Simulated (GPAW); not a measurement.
# Bands of SrGaGeH along high-symmetry lines

SrGaGeH (space group P3m1, No. 156), with a = 4.250 Å and c = 5.021 Å. The plot shows bands calculated in GPAW with the LDA functional (a plane-wave cutoff of 600 eV). Dots are the computed points. Zero is the top of the valence band.

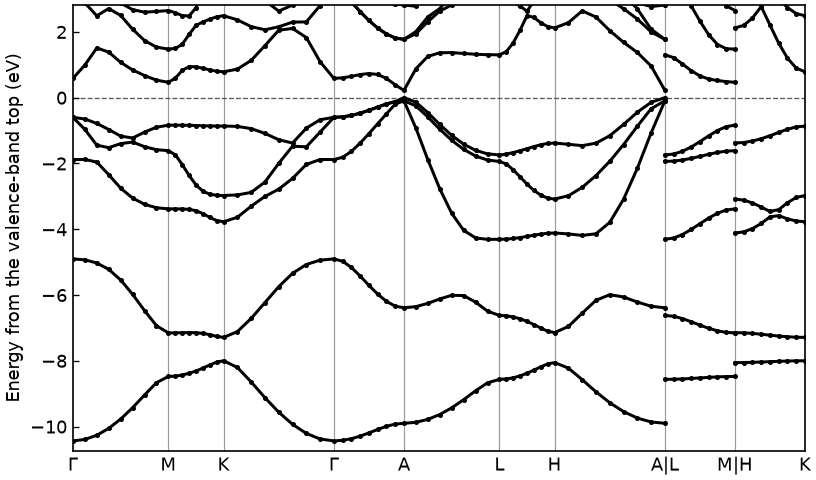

Both band edges lie at A on this path. The gap is 0.22 eV and direct on this path, to within 0.01 eV. The top valence bands (3 of them) reach down to −4.3 eV. A gap of 0.6 eV parts them from the next set. Gaps from LDA tend to fall short of measured ones, often by a third or more. The run leaves out spin–orbit coupling, which splits some of these bands by up to a few tenths of an eV.

```
point  highest filled (eV)  lowest empty (eV)  difference (eV)
    Γ                −0.60               0.59             1.18
    M                −0.84               0.47             1.30
    K                −0.86               0.79             1.65
    A                 0.00               0.22             0.22
    L                −1.74               1.30             3.04
    H                −1.38               2.12             3.50
```

Wall times in the study that this comes from, which may hold more runs than are used here (GPAW, LDA, SrGaGeH, 4 atoms, cutoff 600 eV), all on 4 MPI ranks of Arm Neoverse V2, shared host:

| run | k-mesh | wall time |
| --- | --- | --- |
| SCF | 6×6×6 | 8.4 s |
| bands | – | 12 s |

Each time is that of one step. Some steps read the files of earlier runs, which need not all be listed here.
